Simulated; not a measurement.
## LiPb: geometry relaxation (part 1 of 2)

System: LiPb (Pm-3m, 2 atoms in the cell).
Method: DFT PBEsol, scalar-relativistic, plane waves, PAW, no spin polarisation.

The structure derives from an entry of the Crystallography Open Database. It belongs to a series of runs on one base structure; here: relaxed at 5 GPa.

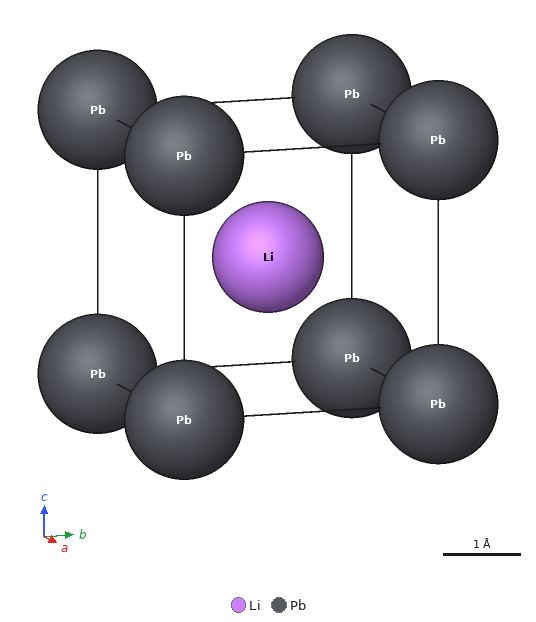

The structure as given in the input (spheres-only view of the cell of the calculation, seen slightly off an axis). An atom can appear more than once, as a periodic image.

**Input**
```yaml
crystal:
  lattice:
    - [2.4870322296, 1.4358887272, 2.0307605541]
    - [-2.4870322296, 1.4358887272, 2.0307605541]
    - [0.0, -2.8717774545, 2.0307605541]
  atoms:
    - { symbol: Li, position: [0.5, 0.5, 0.5] }
    - { symbol: Pb, position: [0.0, 0.0, 0.0] }
basis:
  ecutwfc: 420
kpoints:
  mp_grid: { grid: [12, 12, 12] }
hamiltonian:
  xc: pbesol
scf:
  occupations: { method: fermi_dirac, width: 0.15 }
output:
  forces: true
  stress: true
  eigenvalues: true
relax:
  adjacent_minimum: "off"
  f_tol: 0.001
  max_steps: 60
  cell: { stress_tol: 0.02, p_target: 5.0 }
```

Run as:
```bash
dft run input.yaml --threads 1 --pin off --max-ram 3072MiB --backend cpu --events-out ev --progress --plain --runs-dir out
```

**Output**
```
Warning: 36 symmetry operations that the atoms keep within the bar at which the run's group was sought (crystal.symmetry.tolerance 1.0e-5, or twice it) were not taken beside the 12 unitary ones that the detection took (of a slab, those that keep its plane). If the more symmetric cell is meant, write the vectors of crystal.lattice to more decimals, or, with the positions in fractional coordinates, give it by lengths and angles (which lays the cell in the standard orientation, to which the deck's other Cartesian keys then refer), with the lengths that are meant to be equal typed equal, the angles likewise, and each angle that the symmetry fixes typed at its exact value (of a frozen-density pass: in the run whose state it reads). The detection then takes those 36 too, where the atoms keep them as a group. The lattice (crystal.lattice as typed, or as saved on a frozen-density pass laid at its state's geometry) misses each of them by more than the tolerance, the farthest off changing a squared length by the fraction 1.0e-4. The run does not impose them: its cell is that one, or, where this deck is also told that its lattice was moved onto its group, that cell laid onto the operations that were taken. If the cell is strained on purpose, what lies past the tolerance is rightly left out.
Engine: dft, aarch64-unknown-linux-gnu
Pseudopotentials: kind: paw
Pseudopotential: Li, paw, valence charge 3, recommended cutoff 420 eV (normal), Li.paw
Pseudopotential: Pb, paw, valence charge 14, recommended cutoff 420 eV (normal), Pb.paw
Functional definition: PBEsol
  exchange = pbesol_x
  correlation = pbesol_c
Crystal: 2 atoms, lattice volume = 43.512 Å³
Basis set: ecut = 420 eV, 847 PW (Γ), exchange–correlation on 48×48×48 points (8 copies of the dense FFT grid, shifted against one another)
Bands: 13, of which v1, the nominal top of the filled ones, is band 9 counted from 1 (8 counted from 0)
Symmetry: 12 space group operations
Space group: R-3m (ITA 166), of the structure as read, at distance tolerance 3.5e-5 Å
k-points: 189 of 1728
Non-local potential: Li, projectors of the file, l = 0: 3, l = 1: 2, l = 2: 1
Non-local potential: Pb, projectors of the file, l = 0: 2, l = 1: 2, l = 2: 2, l = 3: 2
PAW form: soft (Blöchl's): semilocal exchange-correlation on the pseudo side does not see the compensation charge
PAW frozen core: Pb, regenerated for the run's functional, and the local potential with it (the file was generated under x = pbe(κ = 0.804, μ = 0.2195149727645171), c = pbe(β = 0.06672455060314922))
PAW one-centre angular grid: Li, 110 points (default); XC on 64 Gauss nodes
PAW one-centre angular grid: Pb, 590 points (default); XC on 64 Gauss nodes
Initial density: superposition of atomic densities (neutral atoms: chi_scale 0, normalization atom), corrected by the library's trained network
Initial wavefunctions: pseudopotential atomic-orbital guess
Functional: x = pbesol(κ = 0.804, μ = 0.12345679012345678), c = pbesol(β = 0.046)
SCF iter   1: F=—  HF=-11958.549378 eV  |F-HF|=—  |Δ(HF+E_count)|=         —  Δρ=2.09e-3  dr2=1.09e-3  ethr=1.77e-3  ⟨swp⟩=5.8  Hψ=13874  notcnv=0
preconditioner: auto → none  [metal: Δε(μ)=0.037 eV  Ē_g=17.809 eV  σ=0.150 eV  W_gap=0.06  n_scr=6 (ndim 8)  ℏωp=21.8 eV  f_vac=0.000  D(μ)=0.77/eV (n_scr^D=6)  sad-step TF]
SCF iter   2: F=—  HF=-11958.547992 eV  |F-HF|=—  |Δ(HF+E_count)|=   1.39e-3  Δρ=1.15e-3  dr2=4.03e-4  ethr=6.40e-6  ⟨swp⟩=2.3  Hψ=5376  notcnv=0
SCF iter   3: F=—  HF=-11958.547866 eV  |F-HF|=—  |Δ(HF+E_count)|=   1.25e-4  Δρ=5.85e-4  dr2=2.13e-4  ethr=2.37e-6  ⟨swp⟩=2.0  Hψ=4080  notcnv=0
SCF iter   4: F=—  HF=-11958.547765 eV  |F-HF|=—  |Δ(HF+E_count)|=   1.01e-4  Δρ=1.30e-4  dr2=1.46e-5  ethr=1.25e-6  ⟨swp⟩=2.1  Hψ=3672  notcnv=0
SCF iter   5: F=—  HF=-11958.547753 eV  |F-HF|=—  |Δ(HF+E_count)|=   1.19e-5  Δρ=3.88e-5  dr2=1.45e-6  ethr=8.61e-8  ⟨swp⟩=2.0  Hψ=3894  notcnv=0
SCF iter   6: F=—  HF=-11958.547753 eV  |F-HF|=—  |Δ(HF+E_count)|=   4.67e-7  Δρ=1.86e-5  dr2=3.33e-7  ethr=8.53e-9  ⟨swp⟩=2.0  Hψ=3788  notcnv=0
SCF iter   7: F=-11958.547752 eV  HF=-11958.547752 eV  |F-HF|=2.70e-8  |Δ(HF+E_count)|=   1.43e-7  Δρ=5.18e-6  dr2=2.67e-8  ethr=5.88e-10  ⟨swp⟩=5.7  Hψ=10241  notcnv=0
SCF 1 converged in 7 iterations: F = -11958.547752 eV  dr2 = 2.67e-8
  greatest PAW one-centre occupation: 1.000 electrons in one spin orbital (limit 2), on the Li atom at site 0 (counted from 0), in its partial waves of l = 0
relax step   1: F+E_penalty+E_count = -11958.54775243 eV  Δ(F+E_penalty+E_count) = +0.000e0 eV  max|allowed force component| = 2.235e-30 eV/Å  Δτ_max = 0.0000 Å  P = +0.000 GPa  Ω = 43.512 Å³  (7 SCF iters, dr2 threshold 1.00e-7 eV, accepted)
Crystal: 2 atoms, lattice volume = 37.456 Å³
Basis set: ecut = 420 eV, 739 PW (Γ), exchange–correlation on 48×48×48 points (8 copies of the dense FFT grid, shifted against one another)
Initial density: handed on by an earlier stage of this run
Initial wavefunctions: those handed on with the density
iter 1 solved again at ethr=4.45e-5 eV; its pass at ethr=3.10e-3 eV (dr2=7.57e-3 eV) is discarded
SCF iter   1: F=—  HF=-11958.429676 eV  |F-HF|=—  |Δ(HF+E_count)|=         —  Δρ=3.87e-3  dr2=8.25e-3  ethr=4.45e-5  ⟨swp⟩=1.8  Hψ=19555  notcnv=0
preconditioner: auto → none  [metal: Δε(μ)=0.030 eV  Ē_g=18.415 eV  σ=0.150 eV  W_gap=0.05  n_scr=6 (ndim 8)  ℏωp=23.5 eV  f_vac=0.000  D(μ)=0.72/eV (n_scr^D=0)]
SCF iter   2: F=—  HF=-11958.425741 eV  |F-HF|=—  |Δ(HF+E_count)|=   3.94e-3  Δρ=1.94e-3  dr2=5.68e-4  ethr=4.45e-5  ⟨swp⟩=2.2  Hψ=3791  notcnv=0
SCF iter   3: F=—  HF=-11958.425637 eV  |F-HF|=—  |Δ(HF+E_count)|=   1.04e-4  Δρ=6.44e-4  dr2=5.75e-5  ethr=3.34e-6  ⟨swp⟩=2.1  Hψ=3131  notcnv=0
SCF iter   4: F=—  HF=-11958.425645 eV  |F-HF|=—  |Δ(HF+E_count)|=   8.00e-6  Δρ=7.37e-5  dr2=1.38e-6  ethr=3.38e-7  ⟨swp⟩=2.0  Hψ=2770  notcnv=0
SCF iter   5: F=-11958.425646 eV  HF=-11958.425646 eV  |F-HF|=1.03e-9  |Δ(HF+E_count)|=   6.42e-7  Δρ=3.01e-6  dr2=2.15e-9  ethr=1.18e-9  ⟨swp⟩=7.0  Hψ=13337  notcnv=0
SCF 2 converged in 5 iterations: F = -11958.425646 eV  dr2 = 2.15e-9
relax step   2: F+E_penalty+E_count = -11958.42564576 eV  Δ(F+E_penalty+E_count) = +1.221e-1 eV  max|allowed force component| = 1.052e-30 eV/Å  Δτ_max = 0.0000 Å  P = +7.428 GPa  Ω = 37.456 Å³  energy of the carried Pulay correction = +6.373e-4 eV  (5 SCF iters, dr2 threshold 2.00e-7 eV, accepted)
Crystal: 2 atoms, lattice volume = 39.241 Å³
Basis set: ecut = 420 eV, 751 PW (Γ), exchange–correlation on 48×48×48 points (8 copies of the dense FFT grid, shifted against one another)
iter 1 solved again at ethr=4.89e-6 eV; its pass at ethr=3.10e-3 eV (dr2=8.31e-4 eV) is discarded
SCF iter   1: F=—  HF=-11958.492439 eV  |F-HF|=—  |Δ(HF+E_count)|=         —  Δρ=1.29e-3  dr2=9.75e-4  ethr=4.89e-6  ⟨swp⟩=2.2  Hψ=19564  notcnv=0
preconditioner: auto → none  [metal: Δε(μ)=0.033 eV  Ē_g=18.348 eV  σ=0.150 eV  W_gap=0.05  n_scr=6 (ndim 8)  ℏωp=23.0 eV  f_vac=0.000  D(μ)=0.73/eV (n_scr^D=0)]
SCF iter   2: F=—  HF=-11958.492006 eV  |F-HF|=—  |Δ(HF+E_count)|=   4.33e-4  Δρ=6.51e-4  dr2=7.05e-5  ethr=4.89e-6  ⟨swp⟩=2.2  Hψ=3794  notcnv=0
SCF iter   3: F=—  HF=-11958.491985 eV  |F-HF|=—  |Δ(HF+E_count)|=   2.13e-5  Δρ=2.05e-4  dr2=6.54e-6  ethr=4.15e-7  ⟨swp⟩=2.2  Hψ=3200  notcnv=0
SCF iter   4: F=-11958.491986 eV  HF=-11958.491986 eV  |F-HF|=6.87e-8  |Δ(HF+E_count)|=   1.18e-6  Δρ=2.53e-5  dr2=1.84e-7  ethr=1.18e-9  ⟨swp⟩=5.6  Hψ=13936  notcnv=0
SCF 3 converged in 4 iterations: F = -11958.491986 eV  dr2 = 1.84e-7
relax step   3: F+E_penalty+E_count = -11958.49198631 eV  Δ(F+E_penalty+E_count) = -6.634e-2 eV  max|allowed force component| = 7.626e-30 eV/Å  Δτ_max = 0.0000 Å  P = +4.625 GPa  Ω = 39.241 Å³  energy of the carried Pulay correction = +4.325e-4 eV  (4 SCF iters, dr2 threshold 2.00e-7 eV, accepted)
Crystal: 2 atoms, lattice volume = 38.992 Å³
iter 1 solved again at ethr=3.84e-8 eV; its pass at ethr=3.10e-3 eV (dr2=6.53e-6 eV) is discarded
SCF iter   1: F=—  HF=-11958.484576 eV  |F-HF|=—  |Δ(HF+E_count)|=         —  Δρ=1.64e-4  dr2=1.85e-5  ethr=3.84e-8  ⟨swp⟩=3.2  Hψ=18787  notcnv=0
eigensolver tolerance schedule calibrated: the retry pair's looser diagonalisation under-reported the residual by θ = 0.65 (0.13/decade); ethr = c·dr2/N_el runs at the constant in force after the calibration composes with the one it found (an armed cap, an earlier calibration), c = 5.7e-2
preconditioner: auto → none  [metal: Δε(μ)=0.014 eV  Ē_g=18.333 eV  σ=0.150 eV  W_gap=0.02  n_scr=6 (ndim 8)  ℏωp=23.0 eV  f_vac=0.000  D(μ)=0.73/eV (n_scr^D=0)]
SCF iter   2: F=—  HF=-11958.484559 eV  |F-HF|=—  |Δ(HF+E_count)|=   1.70e-5  Δρ=7.87e-5  dr2=1.13e-6  ethr=3.84e-8  ⟨swp⟩=2.0  Hψ=3903  notcnv=0
SCF iter   3: F=-11958.484559 eV  HF=-11958.484559 eV  |F-HF|=2.17e-8  |Δ(HF+E_count)|=   3.71e-7  Δρ=2.52e-5  dr2=1.02e-7  ethr=6.76e-10  ⟨swp⟩=6.8  Hψ=12110  notcnv=0
SCF 4 converged in 3 iterations: F = -11958.484559 eV  dr2 = 1.02e-7
relax step   4: F+E_penalty+E_count = -11958.48455862 eV  Δ(F+E_penalty+E_count) = +7.428e-3 eV  max|allowed force component| = 5.522e-30 eV/Å  Δτ_max = 0.0000 Å  P = +4.978 GPa  Ω = 38.992 Å³  energy of the carried Pulay correction = +4.601e-4 eV  (3 SCF iters, dr2 threshold 2.00e-7 eV, accepted)
Crystal: 2 atoms, lattice volume = 38.977 Å³
iter 1 solved again at ethr=1.18e-9 eV; its pass at ethr=3.10e-3 eV (dr2=2.01e-7 eV) is discarded
SCF iter   1: F=—  HF=-11958.484104 eV  |F-HF|=—  |Δ(HF+E_count)|=         —  Δρ=3.30e-5  dr2=2.55e-7  ethr=1.18e-9  ⟨swp⟩=2.3  Hψ=17740  notcnv=0
preconditioner: auto → none  [metal: Δε(μ)=0.014 eV  Ē_g=18.340 eV  σ=0.150 eV  W_gap=0.02  n_scr=6 (ndim 8)  ℏωp=23.0 eV  f_vac=0.000  D(μ)=0.73/eV (n_scr^D=0)]
SCF iter   2: F=—  HF=-11958.484096 eV  |F-HF|=—  |Δ(HF+E_count)|=   8.34e-6  Δρ=1.70e-5  dr2=4.31e-8  ethr=1.18e-9  ⟨swp⟩=2.6  Hψ=3832  notcnv=0
SCF iter   3: F=—  HF=-11958.484096 eV  |F-HF|=—  |Δ(HF+E_count)|=  7.55e-10  Δρ=2.39e-6  dr2=2.13e-9  ethr=2.54e-10  ⟨swp⟩=2.8  Hψ=3955  notcnv=0
SCF iter   4: F=-11958.484096 eV  HF=-11958.484096 eV  |F-HF|=3.64e-11  |Δ(HF+E_count)|=  2.56e-10  Δρ=5.74e-7  dr2=1.34e-10  ethr=7.56e-12  ⟨swp⟩=4.7  Hψ=7949  notcnv=0
SCF 5 converged in 4 iterations: F = -11958.484096 eV  dr2 = 1.34e-10
relax step   5: F+E_penalty+E_count = -11958.48409588 eV  Δ(F+E_penalty+E_count) = +4.627e-4 eV  max|allowed force component| = 5.916e-31 eV/Å  Δτ_max = 0.0000 Å  P = +4.999 GPa  Ω = 38.977 Å³  energy of the carried Pulay correction = +4.617e-4 eV  (4 SCF iters, dr2 threshold 1.29e-9 eV, accepted)
Initial wavefunctions: pseudopotential atomic-orbital guess (no wavefunctions were taken with the density)
iter 1 solved again at ethr=4.87e-7 eV; its pass at ethr=3.10e-3 eV (dr2=8.28e-5 eV) is discarded
SCF iter   1: F=—  HF=-11958.483697 eV  |F-HF|=—  |Δ(HF+E_count)|=         —  Δρ=1.21e-4  dr2=1.08e-6  ethr=4.87e-7  ⟨swp⟩=2.7  Hψ=20170  notcnv=0
preconditioner: auto → none  [metal: Δε(μ)=0.014 eV  Ē_g=18.341 eV  σ=0.150 eV  W_gap=0.02  n_scr=6 (ndim 8)  ℏωp=23.0 eV  f_vac=0.000  D(μ)=0.73/eV (n_scr^D=0)]
SCF iter   2: F=—  HF=-11958.483690 eV  |F-HF|=—  |Δ(HF+E_count)|=   6.89e-6  Δρ=5.62e-5  dr2=1.98e-7  ethr=6.36e-9  ⟨swp⟩=2.6  Hψ=4015  notcnv=0
SCF iter   3: F=—  HF=-11958.483690 eV  |F-HF|=—  |Δ(HF+E_count)|=   1.51e-7  Δρ=1.01e-5  dr2=9.44e-9  ethr=1.16e-9  ⟨swp⟩=2.3  Hψ=3730  notcnv=0
SCF iter   4: F=—  HF=-11958.483690 eV  |F-HF|=—  |Δ(HF+E_count)|=   4.62e-9  Δρ=1.42e-6  dr2=2.05e-10  ethr=5.55e-11  ⟨swp⟩=2.0  Hψ=3857  notcnv=0
SCF iter   5: F=-11958.483690 eV  HF=-11958.483690 eV  |F-HF|=1.82e-12  |Δ(HF+E_count)|=  1.66e-10  Δρ=9.78e-8  dr2=1.95e-12  ethr=1.00e-12  ⟨swp⟩=4.9  Hψ=12864  notcnv=0
SCF 6 converged in 5 iterations: F = -11958.483690 eV  dr2 = 1.95e-12
relax step   6: F+E_penalty+E_count = -11958.48368994 eV  Δ(F+E_penalty+E_count) = +4.059e-4 eV  max|allowed force component| = 2.630e-30 eV/Å  Δτ_max = 0.0000 Å  P = +4.993 GPa  Ω = 38.977 Å³  stress off target by 6.83e-3 GPa  SCF on the basis re-selected at this cell (its energy is not comparable with the rows above)  (5 SCF iters)
```

The PBEsol cell relaxation behind this (2 atoms in its input) took 40 s of wall time on one thread of Arm Neoverse V1, with a peak memory of 0.39 GiB. The host was shared, and the program was a development build.
